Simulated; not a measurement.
# HfOs: bands on a fine mesh, and optics

Aim: levels on a fine mesh, and what follows from them: optical spectra of independent particles, band edges or the Fermi surface. Runs: cell and atoms relaxed (PAW); reference run (PAW and LAPW).

Computed with an electronic-structure code (DFT LDA, frozen-core PAW and all-electron LAPW, scalar-relativistic unless said, unless a step's input says otherwise).

## Step 1: The system as given

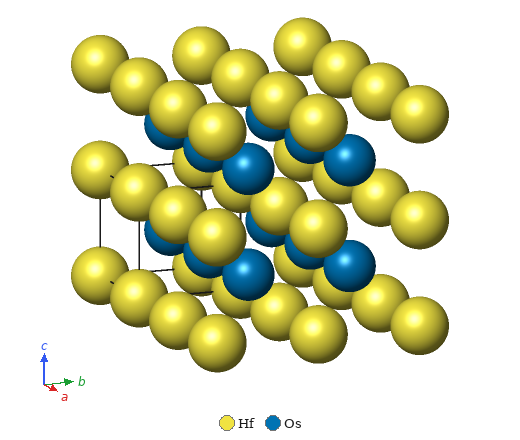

Start, viewed slightly off an axis; hafnium yellow, osmium blue. 3×2×2 cells are drawn. Atoms on the faces are drawn again on the opposite ones.

As a file:

```cif
data_structure
_symmetry_space_group_name_H-M 'P 1'
_symmetry_Int_Tables_number 1
_cell_length_a 3.2390
_cell_length_b 3.2390
_cell_length_c 3.2390
_cell_angle_alpha 90.000
_cell_angle_beta 90.000
_cell_angle_gamma 90.000
_cell_volume 33.98
loop_
_atom_site_label
_atom_site_type_symbol
_atom_site_fract_x
_atom_site_fract_y
_atom_site_fract_z
_atom_site_occupancy
Hf1 Hf 0.00000 0.00000 0.00000 1
Os1 Os 0.50000 0.50000 0.50000 1
```

Cartesian axes are those of the input's lattice vectors. The structure goes back to a database entry.

## Step 2: Cell and atoms relaxed, PAW

Contents of input.yaml:

```yaml
crystal:
  lattice:
    - [3.239, 0.0, 0.0]
    - [0.0, 3.239, 0.0]
    - [0.0, 0.0, 3.239]
  atoms:
    - { symbol: Hf, position: [0.0, 0.0, 0.0] }
    - { symbol: Os, position: [0.5, 0.5, 0.5] }
kpoints:
  mp_grid: { grid: [10, 10, 10] }
scf:
  occupations: { method: fermi_dirac, width: 0.08 }
hamiltonian:
  xc: lda
  pseudopotentials: { kind: paw }
relax:
  f_tol: 0.002
  max_steps: 80
  cell: {}
output:
  forces: true
  stress: true
```

Run with:

```console
$ dft run input.yaml --threads 1 --pin off --max-ram 3072MiB --backend cpu --events-out ev --progress --plain --runs-dir out
```

What it wrote:

```text
Engine: dft
Pseudopotentials: kind: paw
Pseudopotential: Hf, paw, valence charge 26, recommended cutoff 420 eV (normal), Hf.paw
Pseudopotential: Os, paw, valence charge 16, recommended cutoff 420 eV (normal), Os.paw
Functional definition: SPW92
  exchange = slater_x
  correlation = pw_c
Crystal: 2 atoms, lattice volume = 33.981 Å³
Basis set: ecut = 420 eV, 691 PW (Γ)
Bands: 26, of which v1, the nominal top of the filled ones, is band 21 counted from 1 (20 counted from 0)
Symmetry: 48 space group operations
Space group: Pm-3m (ITA 221), of the structure as read, at distance tolerance 3.2e-5 Å
k-points: 56 of 1000
Non-local potential: Hf, projectors of the file, l = 0: 3, l = 1: 2, l = 2: 2, l = 3: 3
Non-local potential: Os, projectors of the file, l = 0: 3, l = 1: 2, l = 2: 2, l = 3: 1
PAW form: soft (Blöchl's): semilocal exchange-correlation on the pseudo side does not see the compensation charge
PAW frozen core: Hf, regenerated for the run's functional, and the local potential with it (the file was generated under x = pbe(κ = 0.804, μ = 0.2195149727645171), c = pbe(β = 0.06672455060314922))
PAW frozen core: Os, regenerated for the run's functional, and the local potential with it (the file was generated under x = pbe(κ = 0.804, μ = 0.2195149727645171), c = pbe(β = 0.06672455060314922))
PAW one-centre angular grid: Hf, 590 points (default); XC on 64 Gauss nodes
PAW one-centre angular grid: Os, 590 points (default); XC on 64 Gauss nodes
Initial density: superposition of atomic densities (neutral atoms: chi_scale 0, normalization atom), corrected by the library's trained network
Initial wavefunctions: pseudopotential atomic-orbital guess
Functional: x = slater, c = lda
SCF iter   1: F=—  HF=-26596.650381 eV  |F-HF|=—  |Δ(HF+E_count)|=         —  Δρ=8.27e-3  dr2=4.21e-2  ethr=1.77e-3  ⟨swp⟩=4.7  Hψ=5234  notcnv=0
preconditioner: auto → Kerker (q_TF=auto, 2.826 Å⁻¹)  [metal: Δε(μ)=0.082 eV  Ē_g=15.164 eV  σ=0.080 eV  W_gap=0.24  n_scr=18 (ndim 8)  ℏωp=36.0 eV  f_vac=0.000  D(μ)=0.32/eV (n_scr^D=0)]
SCF iter   2: F=—  HF=-26596.646244 eV  |F-HF|=—  |Δ(HF+E_count)|=   4.14e-3  Δρ=5.19e-3  dr2=1.64e-2  ethr=1.00e-4  ⟨swp⟩=1.0  Hψ=1904  notcnv=0
SCF iter   3: F=—  HF=-26596.644811 eV  |F-HF|=—  |Δ(HF+E_count)|=   1.43e-3  Δρ=1.87e-3  dr2=2.03e-3  ethr=3.90e-5  ⟨swp⟩=2.0  Hψ=1928  notcnv=0  defer=1
SCF iter   4: F=—  HF=-26596.642941 eV  |F-HF|=—  |Δ(HF+E_count)|=   1.87e-3  Δρ=6.63e-4  dr2=1.31e-4  ethr=4.84e-6  ⟨swp⟩=2.0  Hψ=2531  notcnv=0  defer=1
SCF iter   5: F=—  HF=-26596.642900 eV  |F-HF|=—  |Δ(HF+E_count)|=   4.12e-5  Δρ=2.26e-4  dr2=9.69e-6  ethr=3.13e-7  ⟨swp⟩=2.1  Hψ=2607  notcnv=0  defer=1
SCF iter   6: F=—  HF=-26596.642889 eV  |F-HF|=—  |Δ(HF+E_count)|=   1.09e-5  Δρ=1.86e-5  dr2=6.06e-8  ethr=2.38e-10  ⟨swp⟩=4.1  Hψ=7292  notcnv=0
SCF iter   7: F=-26596.642889 eV  HF=-26596.642889 eV  |F-HF|=1.85e-8  |Δ(HF+E_count)|=   1.96e-8  Δρ=4.16e-6  dr2=3.08e-9  ethr=1.44e-10  ⟨swp⟩=2.9  Hψ=5524  notcnv=0
SCF 1 converged in 7 iterations: F = -26596.642889 eV  dr2 = 3.08e-9
relax step   1: F+E_penalty+E_count = -26596.64288898 eV  Δ(F+E_penalty+E_count) = +0.000e0 eV  max|allowed force component| = 2.840e-28 eV/Å  Δτ_max = 0.0000 Å  P = -8.826 GPa  Ω = 33.981 Å³  (7 SCF iters, dr2 threshold 1.00e-7 eV, accepted)
Crystal: 2 atoms, lattice volume = 29.172 Å³
Basis set: ecut = 420 eV, 587 PW (Γ)
Initial density: handed on by an earlier stage of this run
Initial wavefunctions: those handed on with the density
iter 1 solved again at ethr=5.94e-4 eV; its pass at ethr=3.10e-3 eV (dr2=2.49e-1 eV) is discarded
SCF iter   1: F=—  HF=-26596.355539 eV  |F-HF|=—  |Δ(HF+E_count)|=         —  Δρ=2.15e-2  dr2=2.49e-1  ethr=5.94e-4  ⟨swp⟩=1.0  Hψ=7213  notcnv=0
preconditioner: auto → Resta (q_TF=auto, 2.899 Å⁻¹)  ε∞=7.1  [insulator: Δε(μ)=0.269 eV  Ē_g=15.708 eV  σ=0.080 eV  W_gap=0.61  n_scr=18 (ndim 8)  ℏωp=38.9 eV  f_vac=0.000  D(μ)=0.24/eV (n_scr^D=0)  ε∞_Penn≈7.1]
SCF iter   2: F=—  HF=-26596.325607 eV  |F-HF|=—  |Δ(HF+E_count)|=   2.99e-2  Δρ=1.19e-2  dr2=7.83e-2  ethr=5.92e-4  ⟨swp⟩=1.5  Hψ=1494  notcnv=0
SCF iter   3: F=—  HF=-26596.310569 eV  |F-HF|=—  |Δ(HF+E_count)|=   1.50e-2  Δρ=1.82e-3  dr2=1.49e-3  ethr=1.86e-4  ⟨swp⟩=2.0  Hψ=1908  notcnv=0
SCF iter   4: F=—  HF=-26596.310066 eV  |F-HF|=—  |Δ(HF+E_count)|=   5.03e-4  Δρ=1.05e-3  dr2=1.94e-4  ethr=3.55e-6  ⟨swp⟩=2.0  Hψ=2592  notcnv=0
SCF iter   5: F=—  HF=-26596.309898 eV  |F-HF|=—  |Δ(HF+E_count)|=   1.68e-4  Δρ=3.97e-4  dr2=2.16e-5  ethr=4.61e-7  ⟨swp⟩=2.7  Hψ=2555  notcnv=0
SCF iter   6: F=—  HF=-26596.309903 eV  |F-HF|=—  |Δ(HF+E_count)|=   5.38e-6  Δρ=8.42e-5  dr2=2.57e-6  ethr=5.15e-8  ⟨swp⟩=2.1  Hψ=2523  notcnv=0
SCF iter   7: F=-26596.309903 eV  HF=-26596.309903 eV  |F-HF|=5.87e-8  |Δ(HF+E_count)|=   5.07e-7  Δρ=1.60e-5  dr2=8.74e-8  ethr=4.76e-10  ⟨swp⟩=3.4  Hψ=5994  notcnv=0
SCF 2 converged in 7 iterations: F = -26596.309903 eV  dr2 = 8.74e-8
relax step   2: F+E_penalty+E_count = -26596.30990253 eV  Δ(F+E_penalty+E_count) = +3.330e-1 eV  max|allowed force component| = 2.472e-29 eV/Å  Δτ_max = 0.0000 Å  P = +37.059 GPa  Ω = 29.172 Å³  energy of the carried Pulay correction = +1.579e-3 eV  (7 SCF iters, dr2 threshold 2.00e-7 eV, rejected (line search))
Crystal: 2 atoms, lattice volume = 32.937 Å³
Basis set: ecut = 420 eV, 619 PW (Γ)
iter 1 solved again at ethr=5.40e-4 eV; its pass at ethr=3.10e-3 eV (dr2=2.27e-1 eV) is discarded
SCF iter   1: F=—  HF=-26596.716518 eV  |F-HF|=—  |Δ(HF+E_count)|=         —  Δρ=1.86e-2  dr2=2.26e-1  ethr=5.40e-4  ⟨swp⟩=1.0  Hψ=7024  notcnv=0
preconditioner: auto → Kerker (q_TF=auto, 2.841 Å⁻¹)  [metal: Δε(μ)=0.120 eV  Ē_g=15.118 eV  σ=0.080 eV  W_gap=0.32  n_scr=18 (ndim 8)  ℏωp=36.6 eV  f_vac=0.000  D(μ)=0.34/eV (n_scr^D=0)]
SCF iter   2: F=—  HF=-26596.692804 eV  |F-HF|=—  |Δ(HF+E_count)|=   2.37e-2  Δρ=1.08e-2  dr2=7.97e-2  ethr=5.37e-4  ⟨swp⟩=1.0  Hψ=1456  notcnv=0
SCF iter   3: F=—  HF=-26596.678856 eV  |F-HF|=—  |Δ(HF+E_count)|=   1.39e-2  Δρ=1.84e-3  dr2=1.77e-3  ethr=1.90e-4  ⟨swp⟩=1.9  Hψ=1756  notcnv=0
SCF iter   4: F=—  HF=-26596.678316 eV  |F-HF|=—  |Δ(HF+E_count)|=   5.40e-4  Δρ=1.04e-3  dr2=2.67e-4  ethr=4.22e-6  ⟨swp⟩=2.0  Hψ=2548  notcnv=0
SCF iter   5: F=—  HF=-26596.678132 eV  |F-HF|=—  |Δ(HF+E_count)|=   1.84e-4  Δρ=4.25e-4  dr2=3.87e-5  ethr=6.35e-7  ⟨swp⟩=2.4  Hψ=2524  notcnv=0
SCF iter   6: F=—  HF=-26596.678141 eV  |F-HF|=—  |Δ(HF+E_count)|=   8.87e-6  Δρ=9.05e-5  dr2=3.03e-6  ethr=9.21e-8  ⟨swp⟩=2.6  Hψ=2638  notcnv=0
SCF iter   7: F=—  HF=-26596.678138 eV  |F-HF|=—  |Δ(HF+E_count)|=   3.51e-6  Δρ=1.78e-5  dr2=1.14e-7  ethr=7.22e-9  ⟨swp⟩=2.1  Hψ=1847  notcnv=0
SCF iter   8: F=—  HF=-26596.678138 eV  |F-HF|=—  |Δ(HF+E_count)|=   4.18e-8  Δρ=2.39e-6  dr2=1.04e-9  ethr=2.72e-10  ⟨swp⟩=2.1  Hψ=2179  notcnv=0
SCF iter   9: F=—  HF=-26596.678138 eV  |F-HF|=—  |Δ(HF+E_count)|=  4.91e-10  Δρ=2.75e-7  dr2=2.57e-11  ethr=2.49e-12  ⟨swp⟩=2.2  Hψ=2452  notcnv=0
SCF iter  10: F=-26596.678138 eV  HF=-26596.678138 eV  |F-HF|=3.64e-12  |Δ(HF+E_count)|=  1.46e-11  Δρ=5.06e-8  dr2=5.19e-13  ethr=1.00e-12  ⟨swp⟩=5.2  Hψ=6229  notcnv=0
SCF 3 converged in 10 iterations: F = -26596.678138 eV  dr2 = 5.19e-13
relax step   3: F+E_penalty+E_count = -26596.67813777 eV  Δ(F+E_penalty+E_count) = -3.525e-2 eV  max|allowed force component| = 8.940e-30 eV/Å  Δτ_max = 0.0000 Å  P = -1.690 GPa  Ω = 32.937 Å³  energy of the carried Pulay correction = +3.234e-4 eV  (10 SCF iters, accepted)
Crystal: 2 atoms, lattice volume = 32.718 Å³
iter 1 solved again at ethr=1.57e-6 eV; its pass at ethr=3.10e-3 eV (dr2=6.59e-4 eV) is discarded
SCF iter   1: F=—  HF=-26596.679504 eV  |F-HF|=—  |Δ(HF+E_count)|=         —  Δρ=1.04e-3  dr2=6.93e-4  ethr=1.57e-6  ⟨swp⟩=2.0  Hψ=6186  notcnv=0
preconditioner: auto → Resta (q_TF=auto, 2.844 Å⁻¹)  ε∞=6.8  [insulator: Δε(μ)=0.197 eV  Ē_g=15.216 eV  σ=0.080 eV  W_gap=0.50  n_scr=18 (ndim 8)  ℏωp=36.7 eV  f_vac=0.000  D(μ)=0.25/eV (n_scr^D=0)  ε∞_Penn≈6.8]
SCF iter   2: F=—  HF=-26596.679426 eV  |F-HF|=—  |Δ(HF+E_count)|=   7.82e-5  Δρ=5.70e-4  dr2=2.16e-4  ethr=1.57e-6  ⟨swp⟩=1.1  Hψ=1459  notcnv=0
SCF iter   3: F=—  HF=-26596.679387 eV  |F-HF|=—  |Δ(HF+E_count)|=   3.87e-5  Δρ=8.22e-5  dr2=2.51e-6  ethr=5.14e-7  ⟨swp⟩=2.0  Hψ=1721  notcnv=0
SCF iter   4: F=—  HF=-26596.679390 eV  |F-HF|=—  |Δ(HF+E_count)|=   2.76e-6  Δρ=4.67e-5  dr2=4.29e-7  ethr=5.99e-9  ⟨swp⟩=2.1  Hψ=2591  notcnv=0
iter 5 did not close the SCF: its close was put off for the readings that it lacked (scf_convergence_deferred on its scf_iter line)
SCF iter   5: F=-26596.679390 eV  HF=-26596.679390 eV  |F-HF|=6.20e-8  |Δ(HF+E_count)|=   2.30e-7  Δρ=1.84e-5  dr2=9.04e-8  ethr=1.02e-9  ⟨swp⟩=2.1  Hψ=2216  notcnv=0
SCF iter   6: F=-26596.679390 eV  HF=-26596.679390 eV  |F-HF|=4.62e-9  |Δ(HF+E_count)|=   1.43e-8  Δρ=5.92e-6  dr2=8.08e-9  ethr=2.15e-10  ⟨swp⟩=2.6  Hψ=5086  notcnv=0
SCF 4 converged in 6 iterations: F = -26596.679390 eV  dr2 = 8.08e-9
relax step   4: F+E_penalty+E_count = -26596.67938955 eV  Δ(F+E_penalty+E_count) = -1.252e-3 eV  max|allowed force component| = 4.207e-29 eV/Å  Δτ_max = 0.0000 Å  P = -0.031 GPa  Ω = 32.718 Å³  energy of the carried Pulay correction = +3.925e-4 eV  (6 SCF iters, dr2 threshold 2.00e-7 eV, accepted)
Initial wavefunctions: pseudopotential atomic-orbital guess (no wavefunctions were taken with the density)
iter 1 solved again at ethr=2.83e-9 eV; its pass at ethr=3.10e-3 eV (dr2=1.19e-6 eV) is discarded
SCF iter   1: F=—  HF=-26596.678972 eV  |F-HF|=—  |Δ(HF+E_count)|=         —  Δρ=7.10e-5  dr2=2.41e-7  ethr=2.83e-9  ⟨swp⟩=3.8  Hψ=10163  notcnv=0
preconditioner: auto → Kerker (q_TF=auto, 2.844 Å⁻¹)  [metal: Δε(μ)=0.195 eV  Ē_g=15.212 eV  σ=0.080 eV  W_gap=0.50  n_scr=18 (ndim 8)  ℏωp=36.7 eV  f_vac=0.000  D(μ)=0.25/eV (n_scr^D=0)]
SCF iter   2: F=—  HF=-26596.678972 eV  |F-HF|=—  |Δ(HF+E_count)|=   2.78e-7  Δρ=4.12e-5  dr2=1.38e-7  ethr=5.74e-10  ⟨swp⟩=3.1  Hψ=2734  notcnv=0
SCF iter   3: F=—  HF=-26596.678972 eV  |F-HF|=—  |Δ(HF+E_count)|=   2.92e-8  Δρ=2.34e-5  dr2=3.51e-8  ethr=3.29e-10  ⟨swp⟩=2.2  Hψ=2117  notcnv=0
SCF iter   4: F=—  HF=-26596.678972 eV  |F-HF|=—  |Δ(HF+E_count)|=   5.44e-9  Δρ=7.90e-6  dr2=4.07e-9  ethr=8.35e-11  ⟨swp⟩=2.7  Hψ=2072  notcnv=0
SCF iter   5: F=—  HF=-26596.678972 eV  |F-HF|=—  |Δ(HF+E_count)|=  6.55e-10  Δρ=1.61e-6  dr2=1.51e-10  ethr=9.70e-12  ⟨swp⟩=2.5  Hψ=2458  notcnv=0
SCF iter   6: F=-26596.678972 eV  HF=-26596.678972 eV  |F-HF|=3.64e-12  |Δ(HF+E_count)|=  7.28e-12  Δρ=2.22e-7  dr2=3.08e-12  ethr=1.00e-12  ⟨swp⟩=4.2  Hψ=7328  notcnv=0
SCF 5 converged in 6 iterations: F = -26596.678972 eV  dr2 = 3.08e-12
relax step   5: F+E_penalty+E_count = -26596.67897178 eV  Δ(F+E_penalty+E_count) = +4.178e-4 eV  max|allowed force component| = 2.814e-29 eV/Å  Δτ_max = 0.0000 Å  P = -0.023 GPa  Ω = 32.718 Å³  stress off target by 2.31e-2 GPa  SCF on the basis re-selected at this cell (its energy is not comparable with the rows above)  (6 SCF iters)
basis re-selected at this cell: Δ(F+E_penalty+E_count) = +4.178e-4 eV, ΔP = +0.008 GPa vs the last step (what re-selecting the basis moved, of the pressure what is left beyond the Pulay correction that the steps carried, after the strain that the cell walked since its last selection, with what the two solves' SCF thresholds leave and, on support functions, any second-order correction that the steps lacked; it is no measure of the basis error at this ecutwfc). This SCF's stress stands 2.31e-2 GPa from its target on what of the cell is left free (relax.cell.stress_tol is 5.00e-2 GPa) and its largest allowed force component is 2.81e-29 eV/Å (relax.f_tol is 2.00e-3 eV/Å): within both
SCF converged after 6 iterations
Free energy (F): -26596.678972 eV
Harris-Foulkes:  -26596.678972 eV  (|F-HF|=3.64e-12)
Internal energy: -26596.673204 eV  (E = F + TS)
E sigma→0 (E₀):  -26596.676088 eV
Entropy (-TS):   -0.005768 eV (-2.884 meV/atom)
Fermi energy:    24.525720 eV
--- Per-component energies (eV) ---
  E_band       = 74.110843
  E_kinetic    = 992.835426
  E_local      = -5488.698206  (includes V_loc(G=0)·N_el)
  E_nonlocal   = -1226.181374
  E_hartree    = 2577.669535
  E_xc         = -565.060637
  E_vxc        = -553.558485  (∫ρ·V_xc dr)
  E_paw        = -15435.403420  (= ΣΔE_a)
  E_vpaw       = 1194.374463  (= ΣTr[D̂ρ^β])
  E_aug_tail   = -0.000074  (compensation charges beyond the density's cutoff)
  E_ewald      = -7454.654431
  E_core_change = 2.819977  (= ΣΔE_core)
  E_smearing   = -0.005768  (= −TS)
  E_closure    = -0.000000  (closes the sum)
  Σ components = -26596.678972   (vs F -26596.678972, Δ=0.00e0)
--- Forces (eV/Å), atoms counted from 1 ---
  atom   1  Hf    -0.00000000     0.00000000    -0.00000000
  atom   2  Os    -0.00000000     0.00000000     0.00000000
  max |Σ_I F_I| component: 7.84e-29 eV/Å
--- Stress (GPa, compression-positive) ---
       -0.023137      -0.000000      -0.000000
       -0.000000      -0.023137       0.000000
       -0.000000       0.000000      -0.023137
  P = ⅓ Tr σ = -0.0231 GPa (-0.231 kbar)
--- Relaxed structure (4 steps of the walk, 3 accepted, 1 SCFs on fresh bases) ---
  F+E_penalty+E_count = -26596.67897178 eV   max|allowed force component| = 2.814e-29 eV/Å   (the final SCF, on the basis selected at the relaxed cell)
  cell:  # Å, volume = 32.7179 Å³
    - [3.1983684085614867, -2.8888949165808538e-34, 2.407412430484045e-34]
    - [-2.8888949165808538e-34, 3.1983684085614867, 0.0]
    - [2.407412430484045e-34, 0.0, 3.1983684085614867]
  atoms:
    - { symbol: Hf, position: [-5.768440729957052e-46, 9.013188640557894e-48, 9.013188640557894e-48] }
    - { symbol: Os, position: [0.49999999999999994, 0.49999999999999994, 0.49999999999999994] }
```

Run time: 5.5 s. Hardware: 1 thread of AMD EPYC 9R45 (Zen 5), shared host; peak memory 0.42 GiB.

The steps of the relaxation:

| step | energy from step 1 (eV/cell) | largest force component (eV/Å) | pressure (GPa) | volume (Å³) |
| --- | --- | --- | --- | --- |
| 1 | 0.0000 | 0.0000 | -8.83 | 33.98 |
| 2x | 0.3330 | 0.0000 | 37.06 | 29.17 |
| 3 | -0.0352 | 0.0000 | -1.69 | 32.94 |
| 4 | -0.0365 | 0.0000 | -0.03 | 32.72 |
| 5 | -0.0361 | 0.0000 | -0.02 | 32.72 |

Step 1 is the start. Step 5 repeats the geometry before on a plane-wave basis chosen anew for that cell, so the energy can jump there without any move; the table keeps such jumps. 1 step was tried and not accepted (marked x).

| input's cell | before | after | change |
| --- | --- | --- | --- |
| a (Å) | 3.239 | 3.198 | -1.3 % |
| b (Å) | 3.239 | 3.198 | -1.3 % |
| c (Å) | 3.239 | 3.198 | -1.3 % |
| volume (Å³/atom) | 16.99 | 16.36 | -3.7 % |

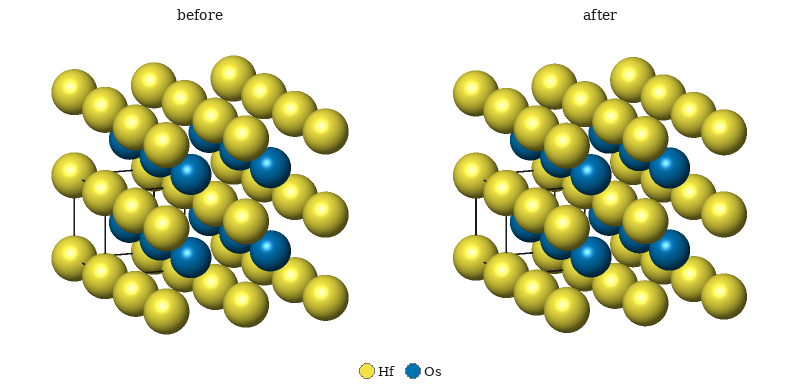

Before and after, at one scale.

(Continued in part 2 of 3.)
